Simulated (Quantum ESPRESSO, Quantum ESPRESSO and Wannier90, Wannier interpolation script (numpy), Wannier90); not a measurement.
## AlIr: Hall response under strain

How sensitive is the Hall response of AlIr to the lattice?

Calculated with Quantum ESPRESSO and Wannier90; PBE, plane waves, spinors with spin–orbit coupling; Wannier interpolation.

### 1. Starting point

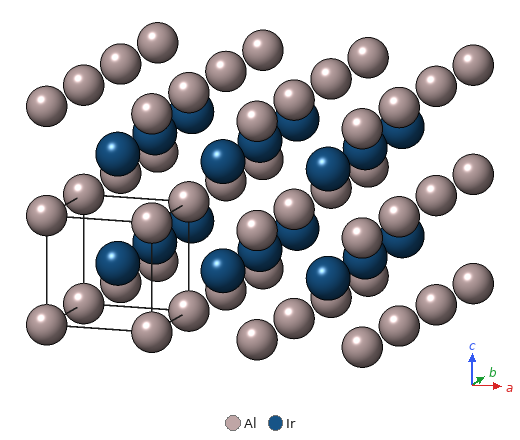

The cell as given, slightly off an axis (aluminium light grey, iridium blue). 3×3×2 cells are drawn. Some periodic images of atoms are drawn too.

The cell is taken from the Materials Project. The cell comes from a database of computed structures and need not be a phase that has been made.

### 2. The state with spin–orbit coupling, Quantum ESPRESSO

A spin Hall current needs spin–orbit coupling here, so the states are spinors from the start. The run fixes the density and the energy scale for the windows of the Wannier step.

scf.in reads:

```
&control
  calculation = 'scf', prefix = 'w', outdir = './tmp', pseudo_dir = './pseudo'
/
&system
  ibrav = 0, nat = 2, ntyp = 2
  ecutwfc = 58
  occupations = 'smearing', smearing = 'fd', degauss = 0.003675
  nbnd = 37
  noncolin = .true., lspinorb = .true.
/
&electrons
  conv_thr = 1e-09, mixing_beta = 0.4, mixing_mode = 'plain', electron_maxstep = 100
/
CELL_PARAMETERS angstrom
 2.99455485 0.00000000 0.00000000
 0.00000000 2.99455485 0.00000000
 0.00000000 0.00000000 2.99455485
ATOMIC_SPECIES
 Al 1.0 Al.upf
 Ir 1.0 Ir.upf
ATOMIC_POSITIONS crystal
 Al 0.00000000 0.00000000 0.00000000
 Ir 0.50000000 0.50000000 0.50000000
K_POINTS automatic
 7 7 7 0 0 0
```

Started as:

```
OMP_NUM_THREADS=1 mpirun -n 4 pw.x -nk 4 -in scf.in > scf.out
```

The program printed:

```text
[excerpt: banner, timings and solver notes left out]
Program PWSCF v.7.5 starts
     bravais-lattice index     =            0
     lattice parameter (alat)  =       5.6589  a.u.
     unit-cell volume          =     181.2147 (a.u.)^3
     number of atoms/cell      =            2
     number of atomic types    =            2
     number of electrons       =        20.00
     number of Kohn-Sham states=           37
[...]
Called by electrons:
     Called by c_bands:
     Called by *egterg:
     Called by h_psi:
                                        0.00s GPU  (     243 calls)
     General routines
     Parallel routines
=------------------------------------------------------------------------------=
   JOB DONE.
=------------------------------------------------------------------------------=
=------------------------------------------------------------------------------=
   JOB DONE.
=------------------------------------------------------------------------------=
[key lines of the parts left out:]
!    total energy              =    -235.48376199 Ry
the Fermi energy is    19.0746 ev
convergence has been achieved in  10 iterations
```

The job ended after 8.9 s (4 MPI ranks of Arm Neoverse V2, shared host).

Read from the output:

```
Fermi energy : 19.07 eV
```

The run, held to time reversal, converged; its Fermi energy lies at 19.07 eV on this program's zero.

### 3. Non-self-consistent run

This interface needs every point of a uniform mesh, without symmetry, and many empty states for the outer window.

nscf.in reads:

```
&control
  calculation = 'nscf', prefix = 'w', outdir = './tmp', pseudo_dir = './pseudo', verbosity = 'low'
/
&system
  ibrav = 0, nat = 2, ntyp = 2
  ecutwfc = 58
  occupations = 'smearing', smearing = 'fd', degauss = 0.003675
  nbnd = 62
  noncolin = .true., lspinorb = .true.
  nosym = .true., noinv = .true.
/
&electrons
  conv_thr = 1e-09, mixing_beta = 0.4, mixing_mode = 'plain', electron_maxstep = 100, diago_full_acc = .true.
/
CELL_PARAMETERS angstrom
 2.99455485 0.00000000 0.00000000
 0.00000000 2.99455485 0.00000000
 0.00000000 0.00000000 2.99455485
ATOMIC_SPECIES
 Al 1.0 Al.upf
 Ir 1.0 Ir.upf
ATOMIC_POSITIONS crystal
 Al 0.00000000 0.00000000 0.00000000
 Ir 0.50000000 0.50000000 0.50000000
K_POINTS crystal
125
 0.0000000000 0.0000000000 0.0000000000 0.00800000
 0.0000000000 0.0000000000 0.2000000000 0.00800000
 0.0000000000 0.0000000000 0.4000000000 0.00800000
 ... (the rest of the uniform mesh)
```

Started as:

```
OMP_NUM_THREADS=1 mpirun -n 4 pw.x -nk 4 -in nscf.in > nscf.out
```

The program printed:

```text
[excerpt: banner, timings and solver notes left out]
[banner, memory and clock lines left out]
     bravais-lattice index     =            0
     lattice parameter (alat)  =       5.6589  a.u.
     unit-cell volume          =     181.2147 (a.u.)^3
     number of atoms/cell      =            2
     number of atomic types    =            2
     number of electrons       =        20.00
     number of Kohn-Sham states=           62
     kinetic-energy cutoff     =      58.0000  Ry
     charge density cutoff     =     232.0000  Ry
[...]
Dense  grid:    10827 G-vectors     FFT dimensions: (  27,  27,  27)
     The potential is recalculated from file :
     ./tmp/w.save/charge-density
     Starting wfcs are   28 randomized atomic wfcs +   34 random wfcs
     Band Structure Calculation
     End of band structure calculation
     Number of k-points >= 100: set verbosity='high' to print the bands.
     the Fermi energy is    18.7781 ev
     (compare with:    19.0746 eV, computed in scf)
     XML data file, pseudopotentials, collected wavefunctions
                                        0.00s GPU  (    1728 calls)
                                        0.00s GPU  (    1728 calls)
```

It took 1.8 min on 4 MPI ranks.

### 4. Overlaps, projections and spin matrices

Overlaps between neighbouring points give spreads and the position operator; the spin matrices serve the spin current.

pw2wan.in reads:

```
&inputpp
  outdir = './tmp', prefix = 'w', seedname = 'w'
  write_mmn = .true., write_amn = .true., write_spn = .true., spn_formatted = .true.
/
```

Started as:

```
OMP_NUM_THREADS=1 mpirun -n 4 pw2wannier90.x -in pw2wan.in > pw2wannier90.out
```

The program printed:

```text
[excerpt: banner, timings and solver notes left out]
[banner, memory and clock lines left out]
     Reading nscf_save data
     ./tmp/w.save/
     IMPORTANT: XC functional enforced from input :
     Exchange-correlation= PBE
                           (   1   4   3   4   0   0   0)
     Any further DFT definition will be discarded
     Please, verify this is what you really want
     Reading collected, re-writing distributed wavefunctions
      Spin CASE ( non-collinear )
  Wannier mode is: standalone
  -----------------
  *** Reading nnkp
  -----------------
[...]
0.000000    0.000000    0.000000  1  1  1    1.000000
[... cut ...]
  *** Compute  A projections
  Number of local k points =      125
  AMN calculated
  ---------------
  *** Compute  M
  ---------------
  Number of local k points =      125
  MMN calculated
  ------------------
  *** Compute  Spin
  ------------------
  Number of local k points =      125
  SPIN calculated
  *** Orbital terms are not computed
  *** SHC terms are not computed
  ----------------
  *** Write bands
  ----------------
  *** Plot info is not printed
  *** Parity info is not printed
  ------------
  *** Stop pp
  ------------
     Internal routines:
     Internal routines:
```

Elapsed: 16 s, on 4 MPI ranks; 62 s of CPU time.

### 5. Wannier90

The subspace is chosen for smoothness across the zone with the frozen states kept; with no localisation steps the functions are the projections of the trial orbitals on that subspace.

w.win reads:

```
num_wann = 26
num_bands = 54
exclude_bands = 1-8
dis_win_max = 54.71
dis_froz_max = 22.07
dis_num_iter = 100
dis_conv_tol = 1e-7
dis_mix_ratio = 0.8
num_iter = 0
conv_tol = 1e-6
conv_window = 4
num_print_cycles = 50
guiding_centres = true
spinors = true
spn_formatted = true
write_u_matrices = true
begin projections
f=0.000000,0.000000,0.000000:s;p
f=0.500000,0.500000,0.500000:s;p;d
end projections
begin unit_cell_cart
ang
 2.99455485 0.00000000 0.00000000
 0.00000000 2.99455485 0.00000000
 0.00000000 0.00000000 2.99455485
end unit_cell_cart
begin atoms_frac
Al 0.00000000 0.00000000 0.00000000
Ir 0.50000000 0.50000000 0.50000000
end atoms_frac
mp_grid = 5 5 5
begin kpoints
 0.0000000000 0.0000000000 0.0000000000
 0.0000000000 0.0000000000 0.2000000000
 0.0000000000 0.0000000000 0.4000000000
 ... (the rest of the uniform mesh)
end kpoints
```

Started as:

```
OMP_NUM_THREADS=1 mpirun -n 4 wannier90.x w > wannier90.out
```

The program printed:

```text
[excerpt: banners, tables of k-points and intermediate centres left out]
                                    SYSTEM
                                    ------
                              Lattice Vectors (Ang)
                    a_1     2.994555   0.000000   0.000000
                    a_2     0.000000   2.994555   0.000000
                    a_3     0.000000   0.000000   2.994555
                   Unit Cell Volume:      26.85325  (Ang^3)
                        Reciprocal-Space Vectors (Ang^-1)
                    b_1     2.098203   0.000000   0.000000
[...]
 All done: wannier90 exiting
```

This step gave:

| Property | Result |
| --- | --- |
| gauge-invariant spread | 22.94 Å² |
| diagonal spread | 8.58e-4 Å² |
| off-diagonal spread | 16.11 Å² |
| total spread | 39.06 Å² |

Interpolated by postw90 (geninterp) along a path through the zone, the model misses the run's bands near the Fermi energy by 53 meV r.m.s. (298 meV at most).

### 6. Interpolation on dense meshes

Now the model is summed over the zone. Several meshes show the convergence; the finer ones use the symmetry of the state to skip equivalent points.

A script takes Wannier90's subspace and gauge as they are, with no iterations of its own, and reads the exact spin matrices. Pairs of states closer than 0.02 eV are damped in the spin and orbital sums (the key broadening serves the optics alone). Meshes are rounded to multiples of the Wannier mesh, and the results are averaged over the point group, which imposes its zeros and equalities. 

berry.in reads:

```
seed = w
model = wannier90
reduce_mesh = true
fermi_energy = 19.07462
temperature = 300
threads = 4
electrons = 12
meshes = 35 35 35  70 70 70  105 105 105
outer_window = 6.55 54.71
frozen_window = 6.55 22.07
broadening = 0.1
```

Started as:

```
python berry.py berry.in
```

The program printed:

```text
Wannier interpolation of Berry-phase quantities

 bands 54, functions 26, k-points 125 (5 5 5), neighbours 6
 states in the outer window: 48 to 52; frozen: 12 to 16
 subspace: Omega_I = 22.9437 A^2 [...]; least singular value of the projections 1.78e-01; [...]; share on the trial orbitals 0.9754
 total spread 39.0554 A^2
   n      centre (A)                     spread (A^2)
   1    0.0000    0.0000    0.0000     1.4806
   2    0.0000    0.0000    0.0000     1.4806
   3    0.0000    0.0000    0.0000     1.5121
   4    0.0000    0.0000    0.0000     1.5121
   5    0.0000    0.0000    0.0000     1.5121
   6    0.0000    0.0000    0.0000     1.5121
[...]
sums are averaged over 96 operations of the point group (48 with time reversal)
 Fermi level of the model for 12 electrons at 300 K: 19.0911 eV (+17 meV from the typed one)
 model ready

 anomalous Hall conductivity at the Fermi level (S/cm)
   mesh            T = 0: yz          zx          xy    |  T: yz          zx          xy       points summed
   35   35   35          0.0         0.0         0.0  |         0.0         0.0         0.0     42875
   70   70   70          0.0         0.0         0.0  |         0.0         0.0         0.0     15000
  105  105  105          0.0         0.0         0.0  |         0.0         0.0         0.0     35750
 mesh 35 35 35: spin Hall z:xy x:yz y:zx     218.6     218.6     218.6; orbital    1444.9    1444.9    1444.9; Nernst   0.000   0.000   0.000
 mesh 70 70 70: spin Hall z:xy x:yz y:zx     218.7     218.7     218.7; orbital    1446.9    1446.9    1446.9; Nernst   0.000   0.000   0.000
 mesh 105 105 105: spin Hall z:xy x:yz y:zx     218.4     218.4     218.4; orbital    1447.3    1447.3    1447.3; Nernst   0.000   0.000   0.000
 largest part removed by the averaging on the shifted mesh 35 35 35 (noise of model and mesh): ahc 0, shc 1, ohc 15

 at the Fermi level, T = 300 K: states below 12.000, density of states 0.397 /eV a cell
[...]
plasma energies xx yy zz (eV):    4.013    4.013    4.013
[...]
spin Hall conductivity ((hbar/e) S/cm); rows current, columns field
   x         0.0        0.0        0.0
             0.0        0.0      218.4
             0.0     -218.4        0.0
   y         0.0        0.0     -218.4
             0.0        0.0        0.0
           218.4        0.0        0.0
   z         0.0      218.4        0.0
          -218.4        0.0        0.0
             0.0        0.0        0.0
 orbital (atom-centred) Hall conductivity ((hbar/e) S/cm); rows current, columns field
   x         0.0        0.0        0.0
             0.0        0.0     1447.3
             0.0    -1447.3        0.0
   y         0.0        0.0    -1447.3
             0.0        0.0        0.0
          1447.3        0.0        0.0
   z         0.0     1447.3        0.0
         -1447.3        0.0        0.0
             0.0        0.0        0.0
[...]
done
```

The model misses the run's bands near the Fermi energy by more than 50 meV r.m.s. or 400 meV, so its sums are not taken as properties.

Read from the output:

- least singular value of the projections: 0.1779
- miss along the path near the Fermi energy, r.m.s.: 0.053 eV
- miss along the path near the Fermi energy, largest: 0.2984 eV

### 7. Self-consistent run, Quantum ESPRESSO

The cell is changed (volume strain -0.080, counted from the unstrained cell), and the chain is run anew.

The cell differs from the one that the last finished run ended in (a 2.995 → 2.912 Å, b 2.995 → 2.912 Å, c 2.995 → 2.912 Å).

scf.in: that of step 2 with these lines changed.

```diff
@@ -14,5 +14,5 @@
 CELL_PARAMETERS angstrom
- 2.99455485 0.00000000 0.00000000
- 0.00000000 2.99455485 0.00000000
- 0.00000000 0.00000000 2.99455485
+ 2.91247059 0.00000000 0.00000000
+ 0.00000000 2.91247059 0.00000000
+ 0.00000000 0.00000000 2.91247059
 ATOMIC_SPECIES
```

Started as:

```
OMP_NUM_THREADS=1 mpirun -n 4 pw.x -nk 4 -in scf.in > scf.out
```

The program printed:

```text
[excerpt: banner, timings and solver notes left out]
[banner, memory and clock lines left out]
     bravais-lattice index     =            0
     lattice parameter (alat)  =       5.5038  a.u.
     unit-cell volume          =     166.7175 (a.u.)^3
     number of atoms/cell      =            2
     number of atomic types    =            2
     number of electrons       =        20.00
     number of Kohn-Sham states=           37
[...]
The total energy is F=E-TS. E is the sum of the following terms:
     one-electron contribution =     -65.31345567 Ry
     hartree contribution      =      44.73432665 Ry
     xc contribution           =     -46.40138723 Ry
     ewald contribution        =    -168.48665941 Ry
     convergence has been achieved in   8 iterations
     XML data file, charge density, pseudopotentials, collected wavefunctions
                                        0.00s GPU  (     210 calls)
                                        0.00s GPU  (     210 calls)
[key lines of the parts left out:]
!    total energy              =    -235.46745296 Ry
the Fermi energy is    21.1216 ev
```

It took 7.3 s on 4 MPI ranks; 29 s of CPU time.

This step gave:

- Fermi energy: 21.12 eV

The run, held to time reversal, converged; its Fermi energy lies at 21.12 eV on this program's zero.

### 8. Wannier90

Wannier90 is run for this member, with no localisation steps.

w.win: that of step 5 with these lines changed.

```diff
@@ -3,4 +3,4 @@
 exclude_bands = 1-8
-dis_win_max = 54.71
-dis_froz_max = 22.07
+dis_win_max = 58.67
+dis_froz_max = 24.12
 dis_num_iter = 100
@@ -22,5 +22,5 @@
 ang
- 2.99455485 0.00000000 0.00000000
- 0.00000000 2.99455485 0.00000000
- 0.00000000 0.00000000 2.99455485
+ 2.91247059 0.00000000 0.00000000
+ 0.00000000 2.91247059 0.00000000
+ 0.00000000 0.00000000 2.91247059
 end unit_cell_cart
```

Started as:

```
OMP_NUM_THREADS=1 mpirun -n 4 wannier90.x w > wannier90.out
```

The program printed:

```text
[excerpt: banners, tables of k-points and intermediate centres left out]
                                    SYSTEM
                                    ------
                              Lattice Vectors (Ang)
                    a_1     2.912471   0.000000   0.000000
                    a_2     0.000000   2.912471   0.000000
                    a_3     0.000000   0.000000   2.912471
                   Unit Cell Volume:      24.70499  (Ang^3)
                        Reciprocal-Space Vectors (Ang^-1)
                    b_1     2.157339   0.000000   0.000000
[...]
 All done: wannier90 exiting
```

Read from the output:

* gauge-invariant spread: 22.44 Å²
* diagonal spread: 0.001030 Å²
* off-diagonal spread: 15.68 Å²
* total spread: 38.11 Å²

Interpolated by postw90 (geninterp) along a path through the zone, the model misses the run's bands near the Fermi energy by 66 meV r.m.s. (332 meV at most).

(Part 1 of 2 ends here.)

[Logs and program files are shortened in this print: banners, set-up blocks, solver, clock and traceback lines can be left out without a mark of their own.]

[Logs are printed without paths, hosts, clocks, repeated set-up lines and the standing remarks that a program may print on its own settings, such as how far it seeks lower states.]

[Hosts, paths, dates, database ids (printed as entryN), source tags and the programs' standing remarks are cut or masked in the printed files.]

[Where a cell is said to come from a database of computed structures, the database is the Materials Project.]

[Lattice constants of own cells that a recipe calls measured were typed without a cited source.]
